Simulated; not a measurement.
**Elastic-constant calculation of YTl**

The run: elastic-constant calculation of YTl (Pm-3m, 2 atoms in the cell). Method and program: DFT, PBEsol, PAW with the program's default frozen-core files, scalar-relativistic; elastic constants from stresses of strained cells, no spin polarisation.

The structure derives from an entry of the Crystallography Open Database. It belongs to a series of runs on one base structure; here: at 10 GPa, PAW files.

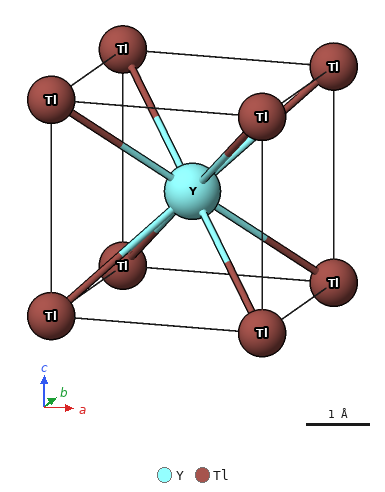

Fig. 1: The structure (ball-and-stick view of the cell of the calculation, seen slightly off an axis). Near neighbours in the crystal (not all of them lie inside the picture): Y has 8 Tl at 3.11 Å; Tl has 8 Y at 3.11 Å.

The input
```yaml
crystal:
  lattice:
    - [3.58947170169, 0.0, 0.0]
    - [0.0, 3.58947170169, 0.0]
    - [0.0, 0.0, 3.58947170169]
  atoms:
    - { symbol: "Y", position: [0.5, 0.5, 0.5] }
    - { symbol: Tl, position: [0.0, 0.0, 0.0] }
kpoints:
  mp_grid: { grid: [12, 12, 12] }
scf:
  occupations: { method: fermi_dirac, width: 0.05 }
hamiltonian:
  xc: pbesol
  pseudopotentials: { kind: paw }
elastic:
  mode: relaxed_ion
  stencil: two_point
  amplitude: 0.005
```

Hardware: 1 thread of Intel Xeon @ 2.50GHz (Skylake/Cascade Lake), 16 GiB of memory available, shared host.

Command:
```bash
dft run input.yaml --threads 1 --pin off --max-ram 2560MiB --backend cpu --events-out ev --progress --plain --runs-dir out
```

Output
```
Engine: dft, x86_64-unknown-linux-gnu
Pseudopotentials: kind: paw
Pseudopotential: Y, paw, valence charge 11, recommended cutoff 420 eV (normal), Y.paw
Pseudopotential: Tl, paw, valence charge 13, recommended cutoff 420 eV (normal), Tl.paw
Functional definition: PBEsol
  exchange = pbesol_x
  correlation = pbesol_c
Crystal: 2 atoms, lattice volume = 46.248 Å³
Basis set: ecut = 420 eV, 895 PW (Γ), exchange–correlation on 50×50×50 points (8 copies of the dense FFT grid, shifted against one another)
Bands: 16, of which v1, the nominal top of the filled ones, is band 12 counted from 1 (11 counted from 0)
Symmetry: 48 space group operations
Space group: Pm-3m (ITA 221), of the structure as read, at distance tolerance 3.6e-5 Å
k-points: 84 of 1728
Non-local potential: Y, projectors of the file, l = 0: 3, l = 1: 2, l = 2: 2, l = 3: 1
Non-local potential: Tl, projectors of the file, l = 0: 2, l = 1: 2, l = 2: 2, l = 3: 1
PAW form: soft (Blöchl's): semilocal exchange-correlation on the pseudo side does not see the compensation charge
PAW frozen core: Y, regenerated for the run's functional, and the local potential with it (the file was generated under x = pbe(κ = 0.804, μ = 0.2195149727645171), c = pbe(β = 0.06672455060314922))
PAW frozen core: Tl, regenerated for the run's functional, and the local potential with it (the file was generated under x = pbe(κ = 0.804, μ = 0.2195149727645171), c = pbe(β = 0.06672455060314922))
PAW one-centre angular grid: Y, 590 points (default); XC on 64 Gauss nodes
PAW one-centre angular grid: Tl, 590 points (default); XC on 64 Gauss nodes
Initial density: superposition of atomic densities (neutral atoms: chi_scale 0, normalization atom), corrected by the library's trained network
Initial wavefunctions: pseudopotential atomic-orbital guess
Functional: x = pbesol(κ = 0.804, μ = 0.12345679012345678), c = pbesol(β = 0.046)
SCF iter   1: F=—  HF=-15091.524180 eV  |F-HF|=—  |Δ(HF+E_count)|=         —  Δρ=3.38e-3  dr2=1.02e-2  ethr=1.77e-3  ⟨swp⟩=5.7  Hψ=6291  notcnv=0
preconditioner: auto → none  [metal: Δε(μ)=0.004 eV  Ē_g=14.851 eV  σ=0.050 eV  W_gap=0.02  n_scr=6 (ndim 8)  ℏωp=25.6 eV  f_vac=0.000  D(μ)=1.16/eV (n_scr^D=6)  sad-step TF]
SCF iter   2: F=—  HF=-15091.520586 eV  |F-HF|=—  |Δ(HF+E_count)|=   3.59e-3  Δρ=1.56e-3  dr2=2.76e-3  ethr=4.25e-5  ⟨swp⟩=2.4  Hψ=2589  notcnv=0
SCF iter   3: F=—  HF=-15091.519783 eV  |F-HF|=—  |Δ(HF+E_count)|=   8.03e-4  Δρ=5.27e-4  dr2=1.79e-4  ethr=1.15e-5  ⟨swp⟩=2.0  Hψ=2224  notcnv=0
SCF iter   4: F=—  HF=-15091.519718 eV  |F-HF|=—  |Δ(HF+E_count)|=   6.57e-5  Δρ=1.32e-4  dr2=4.92e-6  ethr=7.46e-7  ⟨swp⟩=2.0  Hψ=2270  notcnv=0
SCF iter   5: F=—  HF=-15091.519735 eV  |F-HF|=—  |Δ(HF+E_count)|=   1.70e-5  Δρ=2.98e-5  dr2=2.54e-7  ethr=2.05e-8  ⟨swp⟩=2.8  Hψ=2263  notcnv=0
SCF iter   6: F=—  HF=-15091.519734 eV  |F-HF|=—  |Δ(HF+E_count)|=   3.91e-7  Δρ=1.31e-6  dr2=1.03e-9  ethr=1.06e-9  ⟨swp⟩=2.0  Hψ=2355  notcnv=0
SCF iter   7: F=—  HF=-15091.519734 eV  |F-HF|=—  |Δ(HF+E_count)|=  4.09e-10  Δρ=2.77e-7  dr2=2.06e-11  ethr=4.31e-12  ⟨swp⟩=2.1  Hψ=2050  notcnv=0
SCF iter   8: F=—  HF=-15091.519734 eV  |F-HF|=—  |Δ(HF+E_count)|=  3.64e-12  Δρ=6.94e-8  dr2=1.34e-12  ethr=8.57e-14 (applied; sched 1.00e-12)  ⟨swp⟩=2.0  Hψ=1855  notcnv=0
SCF iter   9: F=-15091.519734 eV  HF=-15091.519734 eV  |F-HF|=5.46e-12  |Δ(HF+E_count)|=  5.46e-12  Δρ=6.20e-9  dr2=1.06e-14  ethr=1.00e-12  ⟨swp⟩=4.0  Hψ=4612  notcnv=0
SCF 1 converged in 9 iterations: F = -15091.519734 eV  dr2 = 1.06e-14
  greatest PAW one-centre occupation: 0.992 electrons in one spin orbital (limit 2), on the Y atom at site 0 (counted from 0), in its partial waves of l = 0
Crystal: 2 atoms, lattice volume = 46.017 Å³
Symmetry: 16 space group operations
k-points: 196 of 1728
Initial density: handed on by an earlier stage of this run
Initial wavefunctions: those handed on with the density
iter 1 solved again at ethr=9.89e-7 eV; its pass at ethr=3.10e-3 eV (dr2=2.37e-4 eV) is discarded
SCF iter   1: F=—  HF=-15091.504994 eV  |F-HF|=—  |Δ(HF+E_count)|=         —  Δρ=4.61e-4  dr2=2.09e-4  ethr=9.89e-7  ⟨swp⟩=2.0  Hψ=18992  notcnv=0
preconditioner: auto → none  [metal: Δε(μ)=0.006 eV  Ē_g=14.927 eV  σ=0.050 eV  W_gap=0.03  n_scr=6 (ndim 8)  ℏωp=25.7 eV  f_vac=0.000  D(μ)=1.15/eV (n_scr^D=6)]
SCF iter   2: F=—  HF=-15091.504923 eV  |F-HF|=—  |Δ(HF+E_count)|=   7.11e-5  Δρ=1.75e-4  dr2=1.30e-5  ethr=8.70e-7  ⟨swp⟩=2.0  Hψ=4714  notcnv=0
SCF iter   3: F=—  HF=-15091.504928 eV  |F-HF|=—  |Δ(HF+E_count)|=   4.62e-6  Δρ=6.33e-5  dr2=9.39e-7  ethr=5.40e-8  ⟨swp⟩=2.0  Hψ=4714  notcnv=0
SCF iter   4: F=—  HF=-15091.504932 eV  |F-HF|=—  |Δ(HF+E_count)|=   4.12e-6  Δρ=2.17e-5  dr2=9.11e-8  ethr=3.91e-9  ⟨swp⟩=2.2  Hψ=4442  notcnv=0
SCF iter   5: F=—  HF=-15091.504932 eV  |F-HF|=—  |Δ(HF+E_count)|=   5.36e-9  Δρ=2.95e-6  dr2=1.99e-9  ethr=3.80e-10  ⟨swp⟩=2.4  Hψ=5507  notcnv=0
SCF iter   6: F=—  HF=-15091.504932 eV  |F-HF|=—  |Δ(HF+E_count)|=  7.57e-10  Δρ=2.70e-7  dr2=2.00e-11  ethr=8.30e-12  ⟨swp⟩=2.0  Hψ=4263  notcnv=0
SCF iter   7: F=—  HF=-15091.504932 eV  |F-HF|=—  |Δ(HF+E_count)|=  1.09e-11  Δρ=5.54e-8  dr2=9.45e-13  ethr=8.33e-14 (applied; sched 1.00e-12)  ⟨swp⟩=2.0  Hψ=5105  notcnv=0
SCF iter   8: F=-15091.504932 eV  HF=-15091.504932 eV  |F-HF|=0.00e0  |Δ(HF+E_count)|=  1.82e-12  Δρ=9.98e-9  dr2=3.59e-14  ethr=1.00e-12  ⟨swp⟩=4.0  Hψ=11001  notcnv=0
SCF 2 converged in 8 iterations: F = -15091.504932 eV  dr2 = 3.59e-14
Crystal: 2 atoms, lattice volume = 46.479 Å³
Basis set: ecut = 420 eV, 921 PW (Γ), exchange–correlation on 50×50×50 points (8 copies of the dense FFT grid, shifted against one another)
iter 1 solved again at ethr=7.89e-11 eV; its pass at ethr=3.10e-3 eV (dr2=1.89e-8 eV) is discarded
SCF iter   1: F=—  HF=-15091.533679 eV  |F-HF|=—  |Δ(HF+E_count)|=         —  Δρ=7.46e-6  dr2=2.27e-8  ethr=7.89e-11  ⟨swp⟩=3.0  Hψ=20140  notcnv=0
preconditioner: auto → none  [metal: Δε(μ)=0.015 eV  Ē_g=14.899 eV  σ=0.050 eV  W_gap=0.08  n_scr=6 (ndim 8)  ℏωp=25.5 eV  f_vac=0.000  D(μ)=1.15/eV (n_scr^D=6)]
SCF iter   2: F=—  HF=-15091.533689 eV  |F-HF|=—  |Δ(HF+E_count)|=   1.07e-5  Δρ=3.32e-6  dr2=1.47e-9  ethr=7.89e-11  ⟨swp⟩=2.2  Hψ=4896  notcnv=0
SCF iter   3: F=—  HF=-15091.533689 eV  |F-HF|=—  |Δ(HF+E_count)|=   1.17e-9  Δρ=1.20e-6  dr2=2.15e-10  ethr=6.12e-12  ⟨swp⟩=3.0  Hψ=5538  notcnv=0
SCF iter   4: F=—  HF=-15091.533689 eV  |F-HF|=—  |Δ(HF+E_count)|=  2.27e-10  Δρ=3.43e-7  dr2=2.58e-11  ethr=8.97e-13 (applied; sched 1.00e-12)  ⟨swp⟩=2.0  Hψ=4689  notcnv=0
SCF iter   5: F=—  HF=-15091.533689 eV  |F-HF|=—  |Δ(HF+E_count)|=  2.18e-11  Δρ=7.62e-8  dr2=9.17e-13  ethr=1.08e-13 (applied; sched 1.00e-12)  ⟨swp⟩=2.1  Hψ=4738  notcnv=0
SCF iter   6: F=-15091.533689 eV  HF=-15091.533689 eV  |F-HF|=7.28e-12  |Δ(HF+E_count)|=  3.64e-12  Δρ=4.54e-9  dr2=4.53e-15  ethr=1.00e-12  ⟨swp⟩=4.0  Hψ=10731  notcnv=0
SCF 3 converged in 6 iterations: F = -15091.533689 eV  dr2 = 4.53e-15
Basis set: ecut = 420 eV, 907 PW (Γ), exchange–correlation on 50×50×50 points (8 copies of the dense FFT grid, shifted against one another)
Symmetry: 8 space group operations
k-points: 301 of 1728
iter 1 solved again at ethr=1.30e-7 eV; its pass at ethr=3.10e-3 eV (dr2=3.11e-5 eV) is discarded
SCF iter   1: F=—  HF=-15091.519487 eV  |F-HF|=—  |Δ(HF+E_count)|=         —  Δρ=2.30e-4  dr2=1.90e-5  ethr=1.30e-7  ⟨swp⟩=3.6  Hψ=32199  notcnv=0
preconditioner: auto → none  [metal: Δε(μ)=0.002 eV  Ē_g=14.916 eV  σ=0.050 eV  W_gap=0.01  n_scr=6 (ndim 8)  ℏωp=25.6 eV  f_vac=0.000  D(μ)=1.15/eV (n_scr^D=6)]
SCF iter   2: F=—  HF=-15091.519495 eV  |F-HF|=—  |Δ(HF+E_count)|=   7.32e-6  Δρ=1.09e-4  dr2=3.56e-6  ethr=7.91e-8  ⟨swp⟩=1.0  Hψ=4816  notcnv=0
SCF iter   3: F=—  HF=-15091.519495 eV  |F-HF|=—  |Δ(HF+E_count)|=   4.65e-7  Δρ=1.05e-5  dr2=2.71e-8  ethr=1.48e-8  ⟨swp⟩=1.0  Hψ=4850  notcnv=0
SCF iter   4: F=—  HF=-15091.519495 eV  |F-HF|=—  |Δ(HF+E_count)|=   1.18e-7  Δρ=2.98e-6  dr2=7.20e-9  ethr=1.13e-10  ⟨swp⟩=2.1  Hψ=7780  notcnv=0
SCF iter   5: F=—  HF=-15091.519495 eV  |F-HF|=—  |Δ(HF+E_count)|=   2.51e-9  Δρ=7.50e-7  dr2=9.07e-11  ethr=3.00e-11  ⟨swp⟩=2.0  Hψ=7240  notcnv=0
SCF iter   6: F=—  HF=-15091.519495 eV  |F-HF|=—  |Δ(HF+E_count)|=  1.09e-11  Δρ=1.41e-7  dr2=5.92e-12  ethr=3.78e-13 (applied; sched 1.00e-12)  ⟨swp⟩=2.4  Hψ=7411  notcnv=0
SCF iter   7: F=—  HF=-15091.519495 eV  |F-HF|=—  |Δ(HF+E_count)|=    0.00e0  Δρ=3.11e-8  dr2=2.39e-13  ethr=2.47e-14 (applied; sched 1.00e-12)  ⟨swp⟩=2.8  Hψ=8415  notcnv=0
SCF iter   8: F=-15091.519495 eV  HF=-15091.519495 eV  |F-HF|=3.64e-12  |Δ(HF+E_count)|=    0.00e0  Δρ=5.46e-9  dr2=8.09e-15  ethr=1.00e-12  ⟨swp⟩=4.0  Hψ=15670  notcnv=0
SCF 4 converged in 8 iterations: F = -15091.519495 eV  dr2 = 8.09e-15
iter 1 solved again at ethr=1.11e-10 eV; its pass at ethr=3.10e-3 eV (dr2=2.66e-8 eV) is discarded
SCF iter   1: F=—  HF=-15091.519485 eV  |F-HF|=—  |Δ(HF+E_count)|=         —  Δρ=6.34e-6  dr2=2.68e-8  ethr=1.11e-10  ⟨swp⟩=2.2  Hψ=29188  notcnv=0
preconditioner: auto → none  [metal: Δε(μ)=0.001 eV  Ē_g=14.916 eV  σ=0.050 eV  W_gap=0.01  n_scr=6 (ndim 8)  ℏωp=25.6 eV  f_vac=0.000  D(μ)=1.15/eV (n_scr^D=6)]
SCF iter   2: F=—  HF=-15091.519495 eV  |F-HF|=—  |Δ(HF+E_count)|=   9.87e-6  Δρ=2.29e-6  dr2=2.31e-9  ethr=1.11e-10  ⟨swp⟩=2.3  Hψ=7531  notcnv=0
SCF iter   3: F=—  HF=-15091.519495 eV  |F-HF|=—  |Δ(HF+E_count)|=  4.13e-10  Δρ=1.06e-6  dr2=4.19e-10  ethr=9.63e-12  ⟨swp⟩=2.0  Hψ=7163  notcnv=0
SCF iter   4: F=—  HF=-15091.519495 eV  |F-HF|=—  |Δ(HF+E_count)|=  4.37e-11  Δρ=1.99e-7  dr2=1.09e-11  ethr=1.75e-12  ⟨swp⟩=2.3  Hψ=6468  notcnv=0
SCF iter   5: F=—  HF=-15091.519495 eV  |F-HF|=—  |Δ(HF+E_count)|=  1.09e-11  Δρ=4.80e-8  dr2=4.61e-13  ethr=4.53e-14 (applied; sched 1.00e-12)  ⟨swp⟩=2.4  Hψ=7763  notcnv=0
SCF iter   6: F=-15091.519495 eV  HF=-15091.519495 eV  |F-HF|=3.64e-12  |Δ(HF+E_count)|=  7.28e-12  Δρ=4.86e-9  dr2=3.11e-15  ethr=1.00e-12  ⟨swp⟩=4.0  Hψ=15799  notcnv=0
SCF 5 converged in 6 iterations: F = -15091.519495 eV  dr2 = 3.11e-15
SCF converged after 9 iterations
Free energy (F): -15091.519734 eV
Harris-Foulkes:  -15091.519734 eV  (|F-HF|=5.46e-12)
Internal energy: -15091.510256 eV  (E = F + TS)
E sigma→0 (E₀):  -15091.514995 eV
Entropy (-TS):   -0.009479 eV (-4.739 meV/atom)
Fermi energy:    13.918944 eV
--- Per-component energies (eV) ---
  E_band       = -24.075309
  E_kinetic    = 646.873233
  E_local      = -1238.529356  (includes V_loc(G=0)·N_el)
  E_nonlocal   = 369.968569
  E_hartree    = 436.768109
  E_xc         = -403.628544
  E_vxc        = -344.888626  (∫ρ·V_xc dr)
  E_paw        = -12792.689137  (= ΣΔE_a)
  E_vpaw       = -331.035385  (= ΣTr[D̂ρ^β])
  E_aug_tail   = 0.000036  (compensation charges beyond the density's cutoff)
  E_ewald      = -2110.460204
  E_core_change = 0.187038  (= ΣΔE_core)
  E_smearing   = -0.009479  (= −TS)
  E_closure    = 0.000000  (closes the sum)
  Σ components = -15091.519734   (vs F -15091.519734, Δ=0.00e0)
--- Forces (eV/Å), atoms counted from 1 ---
  atom   1  Y      0.00000000     0.00000000     0.00000000
  atom   2  Tl    -0.00000000     0.00000000    -0.00000000
  max |Σ_I F_I| component: 5.72e-30 eV/Å
--- Stress (GPa, compression-positive) ---
        9.959670       0.000000      -0.000000
       -0.000000       9.959670       0.000000
       -0.000000       0.000000       9.959670
  P = ⅓ Tr σ = 9.9597 GPa (99.597 kbar)
--- Band table (eV; the first three rows and the last of 84) ---
  k-point 0: bands = ["-28.5431", "-8.5029", "-8.5029", "-8.5029", "1.9282", "1.9282", "2.3023", "2.3023", "2.3023", "4.2803", "13.7862", "13.7862", "17.4991", "17.4991", "17.4991", "18.0562"]
  k-point 1: bands = ["-28.5414", "-8.5299", "-8.5015", "-8.5015", "1.9328", "1.9558", "2.2981", "2.2981", "2.3045", "4.3856", "13.7004", "13.7877", "16.8460", "16.8460", "17.0904", "18.0419"]
  k-point 2: bands = ["-28.5368", "-8.6026", "-8.4976", "-8.4976", "1.9457", "2.0309", "2.2869", "2.2869", "2.3104", "4.6958", "13.2397", "13.7920", "16.0821", "16.0821", "16.6669", "18.0030"]
  k-point 83: bands = ["-28.4716", "-8.7800", "-8.7800", "-8.7800", "2.1426", "2.1426", "2.1426", "2.6188", "2.6188", "9.8347", "11.0021", "11.0021", "11.0021", "19.0484", "19.0484", "19.0484"]
--- Elastic constants: 2 strain directions × 2 members + reference (group order 48) ---
  dense FFT box of the reference and of every strained cell: 25×25×25
  strains applied: 11, 23; error gains: componentwise 1.00 (the most a stress slope's error grows in a printed constant), spectral 1.73 (1 for all six strains in a standard setting)
  C = ∂σ_k/∂η_j (tension-positive GPa; Voigt order 11 22 33 23 13 12):
       118.229    102.893    102.893     -0.000     -0.000     -0.000
       102.893    118.229    102.893     -0.000     -0.000     -0.000
       102.893    102.893    118.229     -0.000     -0.000     -0.000
        -0.000     -0.000      0.000     61.621      0.000      0.000
        -0.000     -0.000      0.000     -0.000     61.621      0.000
         0.000     -0.000      0.000      0.000      0.000     61.621
  reference stress σ⁰ (GPa):     -9.960     -9.960     -9.960     -0.000      0.000      0.000
  C* (energy form; C + prestress term) asymmetry max|C*_kj − C*_jk| = 1.421e-14 GPa — a small one proves nothing (zero by symmetry where the batch's group is 432, −43m or m−3m); a large one is finite-difference/SCF noise where every solve meets its electron count
  moduli (Voigt/Reuss/Hill, GPa): K = 108.01/108.01/108.01   G = 40.04/16.15/28.10   E = 77.56   ν = 0.380
  mechanically stable: yes (min eigenvalue of sym C = 15.34 GPa)
  strain η (Voigt 11):  stress-route row diagonal C_11 = 118.23 GPa, energy-path curvature d²(F+E_count+ΔE)/dδ²/Ω₀ = 118.19 GPa
         δ    σ_11 (GPa)             F (eV)   n_scf  n_hpsi   n_pw
    -5.000e-3     -10.5603      -15091.5049321       8   61898    921   relax 0 steps, max|allowed force component| 4.73e-30 eV/Å
     5.000e-3      -9.3780      -15091.5336893       6   53904    929   relax 0 steps, max|allowed force component| 7.49e-30 eV/Å
  strain η (Voigt 23):  stress-route row diagonal C_44 = 61.62 GPa, energy-path curvature d²(F+E_count+ΔE)/dδ²/Ω₀ = 66.59 GPa
         δ    σ_23 (GPa)             F (eV)   n_scf  n_hpsi   n_pw
    -5.000e-3      -0.3081      -15091.5194952       8   93255    926   relax 0 steps, max|allowed force component| 8.87e-29 eV/Å
     5.000e-3       0.3081      -15091.5194952       6   78778    926   relax 0 steps, max|allowed force component| 8.72e-29 eV/Å
```

File elastic.tsv
```
# convention: tension-positive GPa; Voigt order 11 22 33 23 13 12; engineering shear strains; stresses and constants hold the Pulay correction, whose part of sigma0, of c and of each member's stress the lines and columns named pulay_correction_..._gpa give (of
# sigma0_gpa = -9.9596704193e0 -9.9596704193e0 -9.9596704193e0 -0.0000000000e0 9.2644447322e-17 9.2644447322e-17
# pulay_correction_sigma0_gpa = -3.3175875367e-2 -3.3175875367e-2 -3.3175875367e-2 -0.0000000000e0 -0.0000000000e0 -0.0000000000e0
# c_energy_asymmetry_gpa = 1.4210854715e-14
# group_order = 48
# error_gain_componentwise = 1.0000000000e0	error_gain_spectral = 1.7320508076e0
# k_voigt_gpa = 1.0800501555e2	k_reuss_gpa = 1.0800501555e2	k_hill_gpa = 1.0800501555e2
# g_voigt_gpa = 4.0039723347e1	g_reuss_gpa = 1.6154171334e1	g_hill_gpa = 2.8096947341e1
# youngs_gpa = 7.7564813400e1	poisson = 3.8030677248e-1
# min_eigenvalue_gpa = 1.5335488083e1	stable = true
# k	c_k1_gpa	c_k2_gpa	c_k3_gpa	c_k4_gpa	c_k5_gpa	c_k6_gpa	c_energy_k1_gpa	c_energy_k2_gpa	c_energy_k3_gpa	c_energy_k4_gpa	c_energy_k5_gpa	c_energy_k6_gpa	pulay_correction_c_k1_gpa	pulay_correction_c_k2_gpa	pulay_correction_c_k3_gpa	pulay_correction_c_k4_gpa	pu
```

Key numbers

| quantity | value |
| --- | --- |
| outcome | converged |
| space group (tolerance 0.01 Å) | Pm-3m (221) |
| electrons treated | 24 |
| free energy | −15091.5197 eV |
| Fermi energy | 13.919 eV |
| pressure | 9.96 GPa |
| largest force (length of the vector) | under 0.001 eV/Å |
| wall time | 78 s |
| peak memory | 0.54 GiB |

Notes

Spin–orbit coupling is left out, which matters for Tl. The cell is under a pressure of 10.0 GPa at this level, so it is not at its equilibrium volume.
